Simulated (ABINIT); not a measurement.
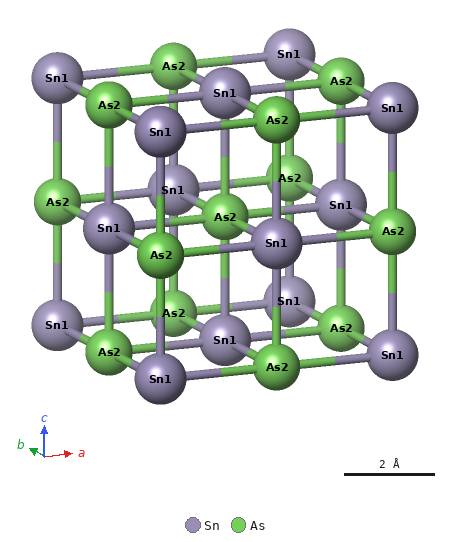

Fig. 1: The input geometry (ball-and-stick view of the cell 4 times as large as that of the calculation, set on its symmetry axes, seen slightly off an axis; atoms are numbered from 1 in the order of the input). An atom can appear more than once, as a periodic image. Near neighbours in the periodic cell (some may lie outside the picture): Sn has 6 As at 2.84 Å; As has 6 Sn at 2.84 Å.

# SnAs: geometry relaxation (part 1 of 2)

The run: geometry relaxation of SnAs (2 atoms in the cell). Method and program: Kohn-Sham DFT of a periodic cell, PBEsol, PseudoDojo NC SR PBEsol v0.4.1 standard, no spin polarisation (ABINIT 10.8.3).

The structure derives from an entry of the Crystallography Open Database.

## The input
```
pp_dirpath "./"
pseudos "Sn.upf, As.upf"

acell 7.5911689717 7.5911689717 7.5911689717
rprim
     0.0000000000     0.7071067812     0.7071067812
     0.7071067812     0.0000000000     0.7071067812
     0.7071067812     0.7071067812     0.0000000000
ntypat 2
znucl 50 33
natom 2
typat 1 2
chkprim 0
chksymtnons 0
tolsym 1.0e-6
xred
            0.0            0.0            0.0
            1/2            1/2            1/2

ecut 42.0
ecutsm 0.5

kptopt 1
ngkpt 6 6 6
nshiftk 1
shiftk 0.0 0.0 0.0

ixc -116133

nband 19
occopt 3
tsmear 0.00183747

nstep 80
tolvrs 1.0e-12

iomode 3
prteig 0
prtebands 0
prtwf 0
prtden 0

ionmov 2
optcell 2
ntime 50
tolmxf 2.0e-5
dilatmx 1.08
```

Command:
```bash
mpirun --bind-to none -np 4 abinit run.abi > log 2>&1
```

## Output
```
.Version 10.8.3 of ABINIT
 Symmetries : space group Fm -3 m (#225); Bravais cF (face-center cubic)
================================================================================
 Values of the parameters that define the memory need of the present run
     intxc =       0    ionmov =       2      iscf =       7    lmnmax =       6
     lnmax =       6     mgfft =      48  mpssoang =       3    mqgrid =    3001
     natom =       2  nloc_mem =       1    nspden =       1   nspinor =       1
    nsppol =       1      nsym =      48    n1xccc =    2501    ntypat =       2
    occopt =       3   xclevel =       2
       mpw =        5082          nfft =      110592          nkpt =          16
================================================================================
================================================================================

--------------------------------------------------------------------------------
------------- Echo of variables that govern the present computation ------------
--------------------------------------------------------------------------------
 -outvars: echo values of preprocessed input variables --------
            acell      7.5911689717E+00  7.5911689717E+00  7.5911689717E+00 Bohr
              amu      1.18710000E+02  7.49215900E+01
          chkprim           0
      chksymtnons           0
          dilatmx      1.08000000E+00
             ecut      4.20000000E+01 Hartree
           ecutsm      5.00000000E-01 Hartree
           ionmov           2
              ixc     -116133
         kptrlatt        6    0    0      0    6    0      0    0    6
          kptrlen      4.55470138E+01
            natom           2
            nband          19
            ngfft          48      48      48
             nkpt          16
            nstep          80
             nsym          48
            ntime          50
           ntypat           2
           occopt           3
          optcell           2
           prtden           0
        prtebands           0
           prteig           0
            prtwf           0
            rprim      0.0000000000E+00  7.0710678120E-01  7.0710678120E-01
                       7.0710678120E-01  0.0000000000E+00  7.0710678120E-01
                       7.0710678120E-01  7.0710678120E-01  0.0000000000E+00
          spgroup         225
           tolmxf      2.00000000E-05
           tolsym      1.00000000E-06
           tolvrs      1.00000000E-12
           tsmear      1.83747000E-03 Hartree
            typat      1  2
           xangst      0.0000000000E+00  0.0000000000E+00  0.0000000000E+00
                       2.8404999981E+00  2.8404999981E+00  2.8404999981E+00
            xcart      0.0000000000E+00  0.0000000000E+00  0.0000000000E+00
                       5.3677670571E+00  5.3677670571E+00  5.3677670571E+00
             xred      0.0000000000E+00  0.0000000000E+00  0.0000000000E+00
                       5.0000000000E-01  5.0000000000E-01  5.0000000000E-01
            znucl       50.00000   33.00000

================================================================================

 chkinp: Checking input parameters for consistency.

================================================================================
== DATASET  1 ==================================================================

--- !DatasetInfo
iteration_state: {dtset: 1, }
dimensions: {natom: 2, nkpt: 16, mband: 19, nsppol: 1, nspinor: 1, nspden: 1, mpw: 5082, }
cutoff_energies: {ecut:  42.0, pawecutdg:  -1.0, }
electrons: {nelect:   2.90000000E+01, charge:   0.00000000E+00, occopt:   3.00000000E+00, tsmear:   1.83747000E-03, }
meta: {optdriver: 0, ionmov: 2, optcell: 2, iscf: 7, paral_kgb: 0, }
...

 Real(R)+Recip(G) space primitive vectors, cartesian coordinates (Bohr,Bohr^-1):
 R(1)=  0.0000000  5.3677671  5.3677671  G(1)= -0.0931486  0.0931486  0.0931486
 R(2)=  5.3677671  0.0000000  5.3677671  G(2)=  0.0931486 -0.0931486  0.0931486
 R(3)=  5.3677671  5.3677671  0.0000000  G(3)=  0.0931486  0.0931486 -0.0931486
 Unit cell volume ucvol=  3.0932212E+02 bohr^3
 Angles (23,13,12)=  6.00000000E+01  6.00000000E+01  6.00000000E+01 degrees

 getcut: wavevector=  0.0000  0.0000  0.0000  ngfft=  48  48  48
         ecut(hartree)=     48.989   => boxcut(ratio)=   2.00687

--- Pseudopotential description ------------------------------------------------
- pspini: atom type   1  psp file is ./Sn.upf
  50.00000  14.00000  180301                  znucl, zion, pspdat
12 -116133 2 -1 1628                          pspcod,pspxc,lmax,lloc,mmax
     nproj     2     2     2

- pspini: atom type   2  psp file is ./As.upf
  33.00000  15.00000  180301                  znucl, zion, pspdat
12 -116133 2 -1 1342                          pspcod,pspxc,lmax,lloc,mmax
     nproj     2     2     2

   1.77588494E+03                                ecore*ucvol(ha*bohr**3)
--------------------------------------------------------------------------------

================================================================================

=== [ionmov= 2] Broyden-Fletcher-Goldfarb-Shanno method (forces)
================================================================================

--- Iteration: ( 1/50) Internal Cycle: (1/1)
--------------------------------------------------------------------------------

---SELF-CONSISTENT-FIELD CONVERGENCE--------------------------------------------

--- !BeginCycle
iteration_state: {dtset: 1, itime: 1, icycle: 1, }
solver: {iscf: 7, nstep: 80, nline: 4, wfoptalg: 0, }
tolerances: {tolvrs: 1.00E-12, }
...

     iter   Etot(hartree)      deltaE(h)  residm     vres2
 ETOT  1  -183.32750866641    -1.833E+02 1.097E+00 1.050E+01
 ETOT  2  -184.56429983207    -1.237E+00 1.911E-01 3.953E+01
 ETOT  3  -184.56686810645    -2.568E-03 3.102E-02 1.372E+01
 ETOT  4  -184.56823145514    -1.363E-03 3.267E-03 4.034E-02
 ETOT  5  -184.56823618941    -4.734E-06 1.860E-03 2.953E-04
 ETOT  6  -184.56823623206    -4.265E-08 2.746E-04 1.794E-05
 ETOT  7  -184.56823623284    -7.809E-10 2.906E-04 9.707E-07
 ETOT  8  -184.56823623293    -9.339E-11 4.857E-05 8.264E-09
 ETOT  9  -184.56823623293     3.297E-12 3.888E-05 8.848E-10
 ETOT 10  -184.56823623292     9.010E-12 3.036E-05 5.867E-13

 At SCF step   10       vres2   =  5.87E-13 < tolvrs=  1.00E-12 =>converged.

 Cartesian components of stress tensor (hartree/bohr^3)
  sigma(1 1)= -4.12919404E-05  sigma(3 2)=  0.00000000E+00
  sigma(2 2)= -4.12919404E-05  sigma(3 1)=  0.00000000E+00
  sigma(3 3)= -4.12919404E-05  sigma(2 1)=  0.00000000E+00

--- !ResultsGS
iteration_state: {dtset: 1, itime: 1, icycle: 1, }
comment   : Summary of ground state results
lattice_vectors:
- [  0.0000000,   5.3677671,   5.3677671, ]
- [  5.3677671,   0.0000000,   5.3677671, ]
- [  5.3677671,   5.3677671,   0.0000000, ]
lattice_lengths: [   7.59117,    7.59117,    7.59117, ]
lattice_angles: [ 60.000,  60.000,  60.000, ] # degrees, (23, 13, 12)
lattice_volume:   3.0932212E+02
convergence: {deltae:  9.010E-12, res2:  5.867E-13, residm:  3.036E-05, diffor: null, }
etotal    :  -1.84568236E+02
entropy   :   0.00000000E+00
fermie    :   2.18487352E-01
cartesian_stress_tensor: # hartree/bohr^3
- [ -4.12919404E-05,   0.00000000E+00,   0.00000000E+00, ]
- [  0.00000000E+00,  -4.12919404E-05,   0.00000000E+00, ]
- [  0.00000000E+00,   0.00000000E+00,  -4.12919404E-05, ]
pressure_GPa:   1.2149E+00
xred      :
- [  0.0000E+00,   0.0000E+00,   0.0000E+00, Sn]
- [  5.0000E-01,   5.0000E-01,   5.0000E-01, As]
cartesian_forces: # hartree/bohr
- [ -0.00000000E+00,  -0.00000000E+00,  -0.00000000E+00, ]
- [ -0.00000000E+00,  -0.00000000E+00,  -0.00000000E+00, ]
force_length_stats: {min:   0.00000000E+00, max:   0.00000000E+00, mean:   0.00000000E+00, }
...

 Integrated electronic density in atomic spheres:
 ------------------------------------------------
 Atom  Sphere_radius  Integrated_density
    1        2.00000         10.53461664
    2        2.00000         12.31699446

---OUTPUT-----------------------------------------------------------------------

 Cartesian coordinates (xcart) [bohr]
  0.00000000000000E+00  0.00000000000000E+00  0.00000000000000E+00
  5.36776705712410E+00  5.36776705712410E+00  5.36776705712410E+00
 Reduced coordinates (xred)
  0.00000000000000E+00  0.00000000000000E+00  0.00000000000000E+00
  5.00000000000000E-01  5.00000000000000E-01  5.00000000000000E-01
 Cartesian forces (fcart) [Ha/bohr]; max,rms= 0.00000E+00 0.00000E+00 (free atoms)
 -0.00000000000000E+00 -0.00000000000000E+00 -0.00000000000000E+00
 -0.00000000000000E+00 -0.00000000000000E+00 -0.00000000000000E+00
 Gradient of E wrt nuclear positions in reduced coordinates (gred)
  0.00000000000000E+00  0.00000000000000E+00  0.00000000000000E+00
  0.00000000000000E+00  0.00000000000000E+00  0.00000000000000E+00
 Scale of Primitive Cell (acell) [bohr]
  7.59116897170000E+00  7.59116897170000E+00  7.59116897170000E+00
 Real space primitive translations (rprimd) [bohr]
  0.00000000000000E+00  5.36776705712410E+00  5.36776705712410E+00
  5.36776705712410E+00  0.00000000000000E+00  5.36776705712410E+00
  5.36776705712410E+00  5.36776705712410E+00  0.00000000000000E+00
 Unitary Cell Volume (ucvol) [Bohr^3]=  3.09322119725237E+02
 Angles (23,13,12)= [degrees]
  6.00000000000000E+01  6.00000000000000E+01  6.00000000000000E+01
 Lengths [Bohr]
  7.59116897184442E+00  7.59116897184442E+00  7.59116897184442E+00
 Stress tensor in cartesian coordinates (strten) [Ha/bohr^3]
 -4.12919403605452E-05  0.00000000000000E+00  0.00000000000000E+00
  0.00000000000000E+00 -4.12919403605383E-05  0.00000000000000E+00
  0.00000000000000E+00  0.00000000000000E+00 -4.12919403605383E-05
 Total energy (etotal) [Ha]= -1.84568236232920E+02

--- Iteration: ( 2/50) Internal Cycle: (1/1)
--------------------------------------------------------------------------------

---SELF-CONSISTENT-FIELD CONVERGENCE--------------------------------------------

--- !BeginCycle
iteration_state: {dtset: 1, itime: 2, icycle: 1, }
solver: {iscf: 7, nstep: 80, nline: 4, wfoptalg: 0, }
tolerances: {tolvrs: 1.00E-12, }
...

     iter   Etot(hartree)      deltaE(h)  residm     vres2
 ETOT  1  -184.56792699044    -1.846E+02 2.011E-05 4.123E+00
 ETOT  2  -184.56824939211    -3.224E-04 1.429E-05 3.359E-01
 ETOT  3  -184.56827745366    -2.806E-05 5.710E-06 1.116E-02
 ETOT  4  -184.56827812109    -6.674E-07 8.312E-06 2.098E-04
 ETOT  5  -184.56827813054    -9.447E-09 3.423E-06 6.758E-06
 ETOT  6  -184.56827813133    -7.960E-10 5.164E-06 1.707E-07
 ETOT  7  -184.56827813136    -2.490E-11 2.147E-06 3.759E-09
 ETOT  8  -184.56827813136    -2.558E-13 3.213E-06 9.261E-11
 ETOT  9  -184.56827813136     4.007E-12 1.337E-06 4.204E-13

 At SCF step    9       vres2   =  4.20E-13 < tolvrs=  1.00E-12 =>converged.

 Cartesian components of stress tensor (hartree/bohr^3)
  sigma(1 1)= -3.15054577E-05  sigma(3 2)=  0.00000000E+00
  sigma(2 2)= -3.15054577E-05  sigma(3 1)=  0.00000000E+00
  sigma(3 3)= -3.15054577E-05  sigma(2 1)=  0.00000000E+00

--- !ResultsGS
iteration_state: {dtset: 1, itime: 2, icycle: 1, }
comment   : Summary of ground state results
lattice_vectors:
- [  0.0000000,   5.3744164,   5.3744164, ]
- [  5.3744164,   0.0000000,   5.3744164, ]
- [  5.3744164,   5.3744164,   0.0000000, ]
lattice_lengths: [   7.60057,    7.60057,    7.60057, ]
lattice_angles: [ 60.000,  60.000,  60.000, ] # degrees, (23, 13, 12)
lattice_volume:   3.1047307E+02
convergence: {deltae:  4.007E-12, res2:  4.204E-13, residm:  1.337E-06, diffor: null, }
etotal    :  -1.84568278E+02
entropy   :   0.00000000E+00
fermie    :   2.16911167E-01
cartesian_stress_tensor: # hartree/bohr^3
- [ -3.15054577E-05,   0.00000000E+00,   0.00000000E+00, ]
- [  0.00000000E+00,  -3.15054577E-05,   0.00000000E+00, ]
- [  0.00000000E+00,   0.00000000E+00,  -3.15054577E-05, ]
pressure_GPa:   9.2692E-01
xred      :
- [  0.0000E+00,   0.0000E+00,   0.0000E+00, Sn]
- [  5.0000E-01,   5.0000E-01,   5.0000E-01, As]
cartesian_forces: # hartree/bohr
- [ -0.00000000E+00,  -0.00000000E+00,  -0.00000000E+00, ]
- [ -0.00000000E+00,  -0.00000000E+00,  -0.00000000E+00, ]
force_length_stats: {min:   0.00000000E+00, max:   0.00000000E+00, mean:   0.00000000E+00, }
...

 Integrated electronic density in atomic spheres:
 ------------------------------------------------
 Atom  Sphere_radius  Integrated_density
    1        2.00000         10.54118314
    2        2.00000         12.32263253

---OUTPUT-----------------------------------------------------------------------

 Cartesian coordinates (xcart) [bohr]
  0.00000000000000E+00  0.00000000000000E+00  0.00000000000000E+00
  5.37441642263987E+00  5.37441642263987E+00  5.37441642263987E+00
 Reduced coordinates (xred)
  0.00000000000000E+00  0.00000000000000E+00  0.00000000000000E+00
  5.00000000000000E-01  5.00000000000000E-01  5.00000000000000E-01
 Cartesian forces (fcart) [Ha/bohr]; max,rms= 0.00000E+00 0.00000E+00 (free atoms)
 -0.00000000000000E+00 -0.00000000000000E+00 -0.00000000000000E+00
 -0.00000000000000E+00 -0.00000000000000E+00 -0.00000000000000E+00
 Gradient of E wrt nuclear positions in reduced coordinates (gred)
  0.00000000000000E+00  0.00000000000000E+00  0.00000000000000E+00
  0.00000000000000E+00  0.00000000000000E+00  0.00000000000000E+00
 Scale of Primitive Cell (acell) [bohr]
  7.60057259473799E+00  7.60057259473799E+00  7.60057259473799E+00
 Real space primitive translations (rprimd) [bohr]
  0.00000000000000E+00  5.37441642263987E+00  5.37441642263987E+00
  5.37441642263987E+00  0.00000000000000E+00  5.37441642263987E+00
  5.37441642263987E+00  5.37441642263987E+00  0.00000000000000E+00
 Unitary Cell Volume (ucvol) [Bohr^3]=  3.10473070244724E+02
 Angles (23,13,12)= [degrees]
  6.00000000000000E+01  6.00000000000000E+01  6.00000000000000E+01
 Lengths [Bohr]
  7.60057259473799E+00  7.60057259473799E+00  7.60057259473799E+00
 Stress tensor in cartesian coordinates (strten) [Ha/bohr^3]
 -3.15054576535169E-05  0.00000000000000E+00  0.00000000000000E+00
  0.00000000000000E+00 -3.15054576535100E-05  0.00000000000000E+00
  0.00000000000000E+00  0.00000000000000E+00 -3.15054576535065E-05
 Total energy (etotal) [Ha]= -1.84568278131356E+02
```
